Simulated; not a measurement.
# Charge state 0 of Cu_Al in AlN (P6_3mc)

How does the lattice of AlN (P6_3mc) respond to Cu_Al at charge 0, and which states lie at the filling edge? The model is a cell of 72 host atoms with 1 Al taken out and 1 Cu put in.

Method: plane-wave PAW DFT, r2SCAN; relaxation and single points of a defect supercell.

### Step 1. Starting point

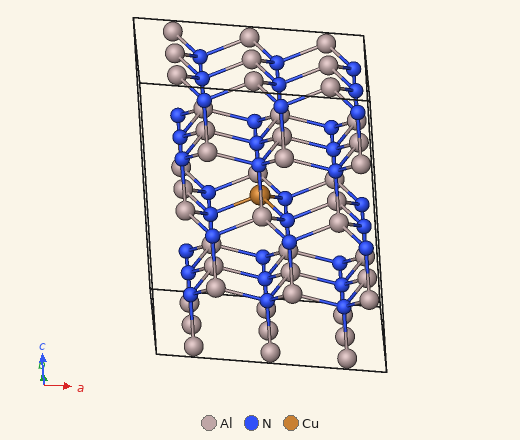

The starting structure, seen slightly off an axis (aluminium light grey, nitrogen blue, copper orange). Some periodic images of atoms are drawn too.

The cell holds 72 atoms: 35 Al, 36 N and 1 Cu. Its edges and angles: a = 9.320 Å, b = 9.320 Å, c = 9.956 Å, α = 90.0°, β = 90.0°, γ = 120.0°. It derives from AlN (space group P6_3mc). Nearest the centre at fractional (0.444, 0.556, 0.500): Cu34 at 0.00 Å, N11 at 1.89 Å, N43 at 1.89 Å, N35 at 1.89 Å, N40 at 1.90 Å, Al9 at 3.07 Å, Al13 at 3.07 Å, Al41 at 3.07 Å.

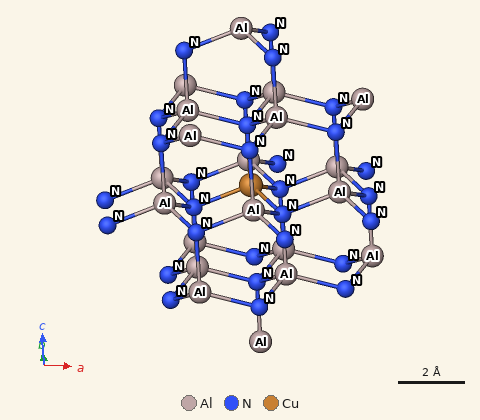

The atoms within 5 Å of the centre.

Structure file:

```xyz
72
Lattice="9.3196 0.0000 0.0000 -4.6598 8.0710 0.0000 0.0000 0.0000 9.9565" Properties=species:S:1:pos:R:3 pbc="T T T"
Al    1.5533    0.8968    2.4852
Al    0.0000    1.7936    4.9743
N     1.5533    0.8968    4.3848
N     0.0000    1.7936    1.8957
Al    1.5533    0.8968    7.4634
Al    0.0000    1.7936    9.9525
N     1.5533    0.8968    9.3631
N     0.0000    1.7936    6.8739
Al    0.0000    3.5871    2.4852
Al   -1.5533    4.4839    4.9743
N     0.0000    3.5871    4.3848
N    -1.5533    4.4839    1.8957
Al    0.0000    3.5871    7.4634
Al   -1.5533    4.4839    9.9525
N     0.0000    3.5871    9.3631
N    -1.5533    4.4839    6.8739
Al   -1.5533    6.2774    2.4852
Al   -3.1065    7.1742    4.9743
N    -1.5533    6.2774    4.3848
N    -3.1065    7.1742    1.8957
Al   -1.5533    6.2774    7.4634
Al   -3.1065    7.1742    9.9525
N    -1.5533    6.2774    9.3631
N    -3.1065    7.1742    6.8739
Al    4.6598    0.8968    2.4852
Al    3.1065    1.7936    4.9743
N     4.6598    0.8968    4.3848
N     3.1065    1.7936    1.8957
Al    4.6598    0.8968    7.4634
Al    3.1065    1.7936    9.9525
N     4.6598    0.8968    9.3631
N     3.1065    1.7936    6.8739
Al    3.1065    3.5871    2.4852
Cu    1.5533    4.4839    4.9743
N     3.1065    3.5871    4.3848
N     1.5533    4.4839    1.8957
Al    3.1065    3.5871    7.4634
Al    1.5533    4.4839    9.9525
N     3.1065    3.5871    9.3631
N     1.5533    4.4839    6.8739
Al    1.5533    6.2774    2.4852
Al    0.0000    7.1742    4.9743
N     1.5533    6.2774    4.3848
N     0.0000    7.1742    1.8957
Al    1.5533    6.2774    7.4634
Al    0.0000    7.1742    9.9525
N     1.5533    6.2774    9.3631
N     0.0000    7.1742    6.8739
Al    7.7663    0.8968    2.4852
Al    6.2130    1.7936    4.9743
N     7.7663    0.8968    4.3848
N     6.2130    1.7936    1.8957
Al    7.7663    0.8968    7.4634
Al    6.2130    1.7936    9.9525
N     7.7663    0.8968    9.3631
N     6.2130    1.7936    6.8739
Al    6.2130    3.5871    2.4852
Al    4.6598    4.4839    4.9743
N     6.2130    3.5871    4.3848
N     4.6598    4.4839    1.8957
Al    6.2130    3.5871    7.4634
Al    4.6598    4.4839    9.9525
N     6.2130    3.5871    9.3631
N     4.6598    4.4839    6.8739
Al    4.6598    6.2774    2.4852
Al    3.1065    7.1742    4.9743
N     4.6598    6.2774    4.3848
N     3.1065    7.1742    1.8957
Al    4.6598    6.2774    7.4634
Al    3.1065    7.1742    9.9525
N     4.6598    6.2774    9.3631
N     3.1065    7.1742    6.8739
```

Known beforehand: the electronic dielectric constant, (4.49, 4.49, 4.72), and the static one, (8.15, 8.15, 9.65), computed on the host (DFPT, PBEsol, on the r2SCAN cell), and a cell off the functional's own equilibrium shifts the ionic part.

The cell's shortest repeat is 9.3 Å.

The run is spin-polarised, with the moment locked to 2 μB.

### Step 2. Relaxing the atoms, r2SCAN

Random displacements of about 0.05 Å break the site symmetry at the start, so that the relaxation can reach a distorted minimum if there is one. Forces are taken at one point at (¼, ¼, ¼). The moment is locked at 2 μB to get this spin state; other moments, where tried, are runs of their own.

File q0_M2.relax/input.yaml:

```yaml
crystal:
  lattice:
    - [9.31956554, 9.0e-08, 0.0]
    - [-4.65978284, 8.07098046, 0.0]
    - [0.0, 0.0, 9.95647772]
  atoms:
    - { symbol: Al, position: [0.22222222, 0.11111111, 0.24960167] }
    - { symbol: Al, position: [0.11111111, 0.22222222, 0.49960167] }
    - { symbol: "N", position: [0.22222222, 0.11111111, 0.44039833] }
    - { symbol: "N", position: [0.11111111, 0.22222222, 0.19039833] }
    - { symbol: Al, position: [0.22222222, 0.11111111, 0.74960167] }
    - { symbol: Al, position: [0.11111111, 0.22222222, 0.99960167] }
    - { symbol: "N", position: [0.22222222, 0.11111111, 0.94039833] }
    - { symbol: "N", position: [0.11111111, 0.22222222, 0.69039833] }
    - { symbol: Al, position: [0.22222222, 0.44444444, 0.24960167] }
    - { symbol: Al, position: [0.11111111, 0.55555556, 0.49960167] }
    - { symbol: "N", position: [0.22222222, 0.44444444, 0.44039833] }
    - { symbol: "N", position: [0.11111111, 0.55555556, 0.19039833] }
    - { symbol: Al, position: [0.22222222, 0.44444444, 0.74960167] }
    - { symbol: Al, position: [0.11111111, 0.55555556, 0.99960167] }
    - { symbol: "N", position: [0.22222222, 0.44444444, 0.94039833] }
    - { symbol: "N", position: [0.11111111, 0.55555556, 0.69039833] }
    - { symbol: Al, position: [0.22222222, 0.77777778, 0.24960167] }
    - { symbol: Al, position: [0.11111111, 0.88888889, 0.49960167] }
    - { symbol: "N", position: [0.22222222, 0.77777778, 0.44039833] }
    - { symbol: "N", position: [0.11111111, 0.88888889, 0.19039833] }
    - { symbol: Al, position: [0.22222222, 0.77777778, 0.74960167] }
    - { symbol: Al, position: [0.11111111, 0.88888889, 0.99960167] }
    - { symbol: "N", position: [0.22222222, 0.77777778, 0.94039833] }
    - { symbol: "N", position: [0.11111111, 0.88888889, 0.69039833] }
    - { symbol: Al, position: [0.55555556, 0.11111111, 0.24960167] }
    - { symbol: Al, position: [0.44444444, 0.22222222, 0.49960167] }
    - { symbol: "N", position: [0.55555556, 0.11111111, 0.44039833] }
    - { symbol: "N", position: [0.44444444, 0.22222222, 0.19039833] }
    - { symbol: Al, position: [0.55555556, 0.11111111, 0.74960167] }
    - { symbol: Al, position: [0.44444444, 0.22222222, 0.99960167] }
    - { symbol: "N", position: [0.55555556, 0.11111111, 0.94039833] }
    - { symbol: "N", position: [0.44444444, 0.22222222, 0.69039833] }
    - { symbol: Al, position: [0.55555556, 0.44444444, 0.24960167] }
    - { symbol: Cu, position: [0.44444444, 0.55555556, 0.49960167], spin: 2.0 }
    - { symbol: "N", position: [0.55555556, 0.44444444, 0.44039833] }
    - { symbol: "N", position: [0.44444444, 0.55555556, 0.19039833] }
    - { symbol: Al, position: [0.55555556, 0.44444444, 0.74960167] }
    - { symbol: Al, position: [0.44444444, 0.55555556, 0.99960167] }
    - { symbol: "N", position: [0.55555556, 0.44444444, 0.94039833] }
    - { symbol: "N", position: [0.44444444, 0.55555556, 0.69039833] }
    - { symbol: Al, position: [0.55555556, 0.77777778, 0.24960167] }
    - { symbol: Al, position: [0.44444444, 0.88888889, 0.49960167] }
    - { symbol: "N", position: [0.55555556, 0.77777778, 0.44039833] }
    - { symbol: "N", position: [0.44444444, 0.88888889, 0.19039833] }
    - { symbol: Al, position: [0.55555556, 0.77777778, 0.74960167] }
    - { symbol: Al, position: [0.44444444, 0.88888889, 0.99960167] }
    - { symbol: "N", position: [0.55555556, 0.77777778, 0.94039833] }
    - { symbol: "N", position: [0.44444444, 0.88888889, 0.69039833] }
    - { symbol: Al, position: [0.88888889, 0.11111111, 0.24960167] }
    - { symbol: Al, position: [0.77777778, 0.22222222, 0.49960167] }
    - { symbol: "N", position: [0.88888889, 0.11111111, 0.44039833] }
    - { symbol: "N", position: [0.77777778, 0.22222222, 0.19039833] }
    - { symbol: Al, position: [0.88888889, 0.11111111, 0.74960167] }
    - { symbol: Al, position: [0.77777778, 0.22222222, 0.99960167] }
    - { symbol: "N", position: [0.88888889, 0.11111111, 0.94039833] }
    - { symbol: "N", position: [0.77777778, 0.22222222, 0.69039833] }
    - { symbol: Al, position: [0.88888889, 0.44444444, 0.24960167] }
    - { symbol: Al, position: [0.77777778, 0.55555556, 0.49960167] }
    - { symbol: "N", position: [0.88888889, 0.44444444, 0.44039833] }
    - { symbol: "N", position: [0.77777778, 0.55555556, 0.19039833] }
    - { symbol: Al, position: [0.88888889, 0.44444444, 0.74960167] }
    - { symbol: Al, position: [0.77777778, 0.55555556, 0.99960167] }
    - { symbol: "N", position: [0.88888889, 0.44444444, 0.94039833] }
    - { symbol: "N", position: [0.77777778, 0.55555556, 0.69039833] }
    - { symbol: Al, position: [0.88888889, 0.77777778, 0.24960167] }
    - { symbol: Al, position: [0.77777778, 0.88888889, 0.49960167] }
    - { symbol: "N", position: [0.88888889, 0.77777778, 0.44039833] }
    - { symbol: "N", position: [0.77777778, 0.88888889, 0.19039833] }
    - { symbol: Al, position: [0.88888889, 0.77777778, 0.74960167] }
    - { symbol: Al, position: [0.77777778, 0.88888889, 0.99960167] }
    - { symbol: "N", position: [0.88888889, 0.77777778, 0.94039833] }
    - { symbol: "N", position: [0.77777778, 0.88888889, 0.69039833] }
  host:
    repeats: [3, 3, 2]
    atoms:
      - { symbol: Al, position: [0.66666667, 0.33333333, 0.49920333] }
      - { symbol: Al, position: [0.33333333, 0.66666667, 0.99920333] }
      - { symbol: "N", position: [0.66666667, 0.33333333, 0.88079667] }
      - { symbol: "N", position: [0.33333333, 0.66666667, 0.38079667] }
basis:
  ecutwfc: 500
  xc_grid: 2
hamiltonian:
  xc: r2scan
  pseudopotentials: { kind: paw, paw: { folder: soft_1 } }
kpoints:
  mp_grid: { grid: [1, 1, 1], shift: [0.25, 0.25, 0.25] }
magnetization:
  spin_polarized: true
  initial_magnetization: 2
  spin_locking: { lock_magnetization: hard }
scf:
  occupations: { method: fixed }
  max_iter: 60
output:
  forces: true
  charged_corrections:
    epsilon: [4.49, 4.49, 4.72]
    static_epsilon: [8.15, 8.15, 9.65]
    defect_position: [0.444444, 0.555556, 0.499602]
relax:
  f_tol: 0.02
  max_steps: 80
  random_displacement: { amplitude: 0.05, seed: 9281 }
checkpoint:
  write: "../q0_M2.relax.run"
  compress: false
  write_wavefunctions: true
  write_every: 100000
```

Started as:

```
$ dft run input.yaml --threads 4 --pin off --max-ram 15073MiB --backend cpu --events-out ev --progress --plain --runs-dir out
```

Numbers of over 12 decimals in the logs are rounded to 6 here.

Output:

```text
[... repeated set-up lines and file paths are left out, and long positions are rounded to six places ...]
Warning: This run holds its total moment fixed (magnetization.spin_locking.lock_magnetization: hard) and mixes its density by anderson or broyden (scf.mixing.algorithm, typed or taken by auto). [...]
Engine: dft, x86_64-unknown-linux-gnu
Pseudopotentials: kind: paw
Pseudopotential: Al, paw, valence charge 3, recommended cutoff 500 eV (meta_gga), soft_1/Al.paw
Pseudopotential: N, paw, valence charge 5, recommended cutoff 500 eV (meta_gga), soft_1/N.paw
Pseudopotential: Cu, paw, valence charge 19, recommended cutoff 500 eV (meta_gga), soft_1/Cu.paw
Functional definition: r2SCAN
  parameter k0 = 0.174
  parameter k1 = 0.065
  parameter a1 = 4.9479
  exchange = r2scan_x(k0 = k0, k1 = k1, a1 = a1)
  correlation = r2scan_c
Crystal: 72 atoms, lattice volume = 748.907 Å³
Basis set: ecut = 500 eV, 18913 PW (Γ), exchange–correlation on 144×144×150 points (8 copies of the dense FFT grid, shifted against one another)
Bands: 225, of which v1, the nominal top of the filled ones, is band 152 counted from 1 (151 counted from 0)
Symmetry: 1 space group operations
k-points: 1
Non-local potential: Al, projectors of the file, l = 0: 2, l = 1: 2, l = 2: 1
Non-local potential: N, projectors of the file, l = 0: 2, l = 1: 2, l = 2: 1
Non-local potential: Cu, projectors of the file, l = 0: 3, l = 1: 2, l = 2: 3, l = 3: 1
PAW form: soft (Blöchl's): semilocal exchange-correlation on the pseudo side does not see the compensation charge
PAW frozen core: Al, regenerated for the run's functional (the file was generated under x = pbe(κ = 0.804, μ = 0.219515), c = pbe(β = 0.066725))
PAW frozen core: N, regenerated for the run's functional (the file was generated under x = pbe(κ = 0.804, μ = 0.219515), c = pbe(β = 0.066725))
PAW frozen core: Cu, regenerated for the run's functional (the file was generated under x = pbe(κ = 0.804, μ = 0.219515), c = pbe(β = 0.066725))
PAW one-centre angular grid: Al, 302 points (default); XC on 160 Gauss nodes
PAW one-centre angular grid: N, 302 points (default); XC on 160 Gauss nodes
PAW one-centre angular grid: Cu, 590 points (default); XC on 160 Gauss nodes
Initial density: superposition of atomic densities (chi_scale 0.1, normalization cell, long waves kept (reshape's long-wave potential 0.27 eV rms))
Starting moments: Σ|m| = 2 μB on 1 of 72 sites
Initial wavefunctions: pseudopotential atomic-orbital guess
Functional: x = r2scan, c = r2scan; τ floored in thin density (d = 2e-4 eV/Å³)
SCF iter   1: F=—  HF=-39542.883698 eV  |F-HF|=—  |Δ(HF+E_count)|=         —  Δρ=7.00e-2 (↑6.89e-2 ↓7.00e-2)  dr2=1.63e2  dr2_τ=4.79e0  dr2_m=2.74e0  M=2.000 μB ∫|m|=2.014 μB  β_m=1.20  ethr=3.10e-3  ⟨swp⟩=5.0  Hψ=1424  notcnv=0  defer=134
preconditioner: auto → Resta (q_TF=auto, 2.348 Å⁻¹)  ε∞=3.4  [insulator: Δε(μ)=0.178 eV  Ē_g=15.026 eV  n_scr=162 (ndim 8)  ℏωp=23.3 eV  f_vac=0.000  ε∞_Penn≈3.4]
spin=Collinear: Resta preconditioning applied to the charge; magnetization (m = ρ↑ − ρ↓) channel mixes plain (no charge-response kernel on spin).
SCF iter   2: F=—  HF=-39509.836780 eV  |F-HF|=—  |Δ(HF+E_count)|=    3.30e1  Δρ=3.51e-2 (↑3.51e-2 ↓3.47e-2)  dr2=4.48e1  dr2_τ=3.64e-1  dr2_m=4.57e-2  M=2.000 μB ∫|m|=2.138 μB  β_m=1.20  ethr=3.10e-3  ⟨swp⟩=3.0  Hψ=783  notcnv=0  defer=141  κ⁻¹=1.0e0(r=1)
SCF iter   3: F=—  HF=-39507.385353 eV  |F-HF|=—  |Δ(HF+E_count)|=    2.45e0  Δρ=1.80e-2 (↑1.80e-2 ↓1.77e-2)  dr2=6.26e0  dr2_τ=6.08e-2  dr2_m=2.99e-2  M=2.000 μB ∫|m|=2.237 μB  β_m=1.20  ethr=3.10e-3  ⟨swp⟩=3.0  Hψ=870  notcnv=0  defer=140  κ⁻¹=8.4e-2(r=2)
SCF iter   4: F=—  HF=-39508.218329 eV  |F-HF|=—  |Δ(HF+E_count)|=   8.33e-1  Δρ=1.22e-2 (↑1.22e-2 ↓1.21e-2)  dr2=2.21e0  dr2_τ=3.25e-2  dr2_m=1.24e-3  M=2.000 μB ∫|m|=2.198 μB  β_m=1.20  ethr=2.06e-3  ⟨swp⟩=2.5  Hψ=550  notcnv=0  defer=141  κ⁻¹=7.0e-3(r=3)
[...]
relax step   8: F+E_penalty+E_count = -39510.99759992 eV  Δ(F+E_penalty+E_count) = -3.419e-6 eV  max|allowed force component| = 8.437e-3 eV/Å  Δτ_max = 0.0000 Å  (5 SCF iters, accepted)
NSCF: frozen V_eff on 1 k-points
[...]
SCF 9 converged in 2 iterations: F = -39510.997600 eV  dr2 = 3.11e-8
NSCF: frozen V_eff on 1 k-points
[...]
SCF converged after 2 iterations
Stability not checked: this state was not tested for a lower state beside it, because the mixer in use, unlike msr1, does not test its closes by its own steps (another_mixer; see scf.mixing.algorithm and scf.lower_state_search)
Magnetization: 2.0000 μB (153.0000 up, 151.0000 down)
Absolute magnetization: 2.1803 μB (∫|ρ↑−ρ↓|, with the PAW one-centre terms)
Spin contamination: 0.0071 ħ² per cell (⟨S²⟩ above its minimum at these occupations)
Per-site moments (μB) at R_I (Å): [(1.5833846933773913e-6, 0.777271), (0.000158078, 0.761725), (0.00089283, 0.776058), [... 69 left out ...]
Free energy (F): -39510.997600 eV
Harris-Foulkes:  -39510.997600 eV  (|F-HF|=1.99e-8)
Internal energy: -39510.997600 eV  (E = F + TS)
E sigma→0 (E₀):  -39510.997600 eV
Fermi energy:    7.452046 (↑ 7.146090, ↓ 7.452046) eV
--- Per-component energies (eV) ---
  E_band       = -135.764514
  E_kinetic    = 5906.032973
  E_local      = -15166.904071  (includes V_loc(G=0)·N_el)
  E_nonlocal   = 2448.547733
  E_hartree    = 6195.616526
  E_xc         = -3492.258113
  E_vxc        = -4300.853050  (∫ρ·V_xc dr)
  E_paw        = -23123.546311  (= ΣΔE_a)
  E_vpaw       = -1644.468631  (= ΣTr[D̂ρ^β])
  E_aug_tail   = 0.000866  (compensation charges beyond the density's cutoff)
  E_vtau       = 230.651903  (kinetic-family band-sum trace: ∫τ·v_τ [+ j·A + Jᵃ·Aᵃ] dr)
  E_ewald      = -12275.017980
  E_core_change = -3.469223  (= ΣΔE_core)
  E_smearing   = -0.000000  (= −TS)
  E_closure    = -0.000000  (closes the sum)
  Σ components = -39510.997600   (vs F -39510.997600, Δ=0.00e0)
--- Forces (eV/Å), atoms counted from 1 ---
  atom   1  Al    -0.00303556     0.00075206     0.00047780
  atom   2  Al     0.00136987    -0.00229330    -0.00026133
  [... 6 atoms left out ...]
  atom   9  Al     0.00426782    -0.00191784    -0.00673326
  [... 1 atom left out ...]
  atom  11  N      0.00593215     0.00452864     0.00672689
  [... 1 atom left out ...]
  atom  13  Al     0.00155007     0.00134676     0.00123951
  [... 20 atoms left out ...]
  atom  34  Cu    -0.00848871    -0.00336595    -0.00211719
  atom  35  N     -0.00091335    -0.00030317    -0.00012471
  [... 1 atom left out ...]
  atom  37  Al    -0.00069514    -0.00234069    -0.00015097
  [... 2 atoms left out ...]
  atom  40  N     -0.00091589    -0.00463250    -0.00153169
  atom  41  Al     0.00382915    -0.00056469     0.00630932
  [... 1 atom left out ...]
  atom  43  N      0.00385245     0.00600303    -0.00609910
  [... 1 atom left out ...]
  atom  45  Al    -0.00163893     0.00036374    -0.00017018
  [... 27 atoms left out ...]
  max |Σ_I F_I| component: 8.68e-3 eV/Å
--- Band table (eV) ---
  k-point 0 ↑: bands = ["-109.9128", "-65.9672", "-65.6203", "-65.4845", [... 217 left out ...] "17.8849", "17.9089", "17.9407", "18.0071"]
  k-point 0 ↓: bands = ["-108.5406", "-64.4618", "-64.3139", "-64.3102", [... 217 left out ...] "17.9412", "17.9603", "17.9732", "18.0859"]
--- Relaxed structure (8 steps of the walk, 8 accepted, 0 SCFs on fresh bases) ---
  F+E_penalty+E_count = -39510.99759992 eV   max|allowed force component| = 8.437e-3 eV/Å
  atoms:
    - { symbol: Al, position: [0.222745, 0.111191, 0.249948] }
    - { symbol: Al, position: [0.109690, 0.219837, 0.500716] }
    [... 6 atoms left out ...]
    - { symbol: Al, position: [0.221849, 0.443302, 0.250022] }
    [... 1 atom left out ...]
    - { symbol: N, position: [0.210174, 0.435566, 0.439324] }
    [... 1 atom left out ...]
    - { symbol: Al, position: [0.220696, 0.443321, 0.749092] }
    [... 20 atoms left out ...]
    - { symbol: Cu, position: [0.441090, 0.560000, 0.495814] }
    - { symbol: N, position: [0.558873, 0.442207, 0.439081] }
    [... 1 atom left out ...]
    - { symbol: Al, position: [0.556844, 0.444400, 0.749363] }
    [... 2 atoms left out ...]
    - { symbol: N, position: [0.445026, 0.556348, 0.696070] }
    - { symbol: Al, position: [0.557753, 0.779176, 0.250010] }
    [... 1 atom left out ...]
    - { symbol: N, position: [0.565435, 0.790752, 0.439516] }
    [... 1 atom left out ...]
    - { symbol: Al, position: [0.557901, 0.780539, 0.749193] }
    [... 27 atoms left out ...]
```

Run time: 3.7 min. Hardware: 4 threads of Intel Xeon Platinum 8375C at 2.90GHz (Ice Lake), shared host; peak memory 2.8 GiB; 14 min of CPU time.

(Part 1 of 2 ends here.)

[Logs are printed without paths, hosts, clocks, repeated set-up lines and the standing remarks that a program may print on its own settings, such as how far it seeks lower states.]

[Hosts, paths, dates, database ids (printed as entryN), source tags and the programs' standing remarks are cut or masked in the printed files.]

[A defect's name tells the site on which it was built; relaxed atoms can leave that site.]

[For some hosts the program warned that the k-mesh of the response run may be too coarse for force constants and the static dielectric constant; such warnings are not shown here.]
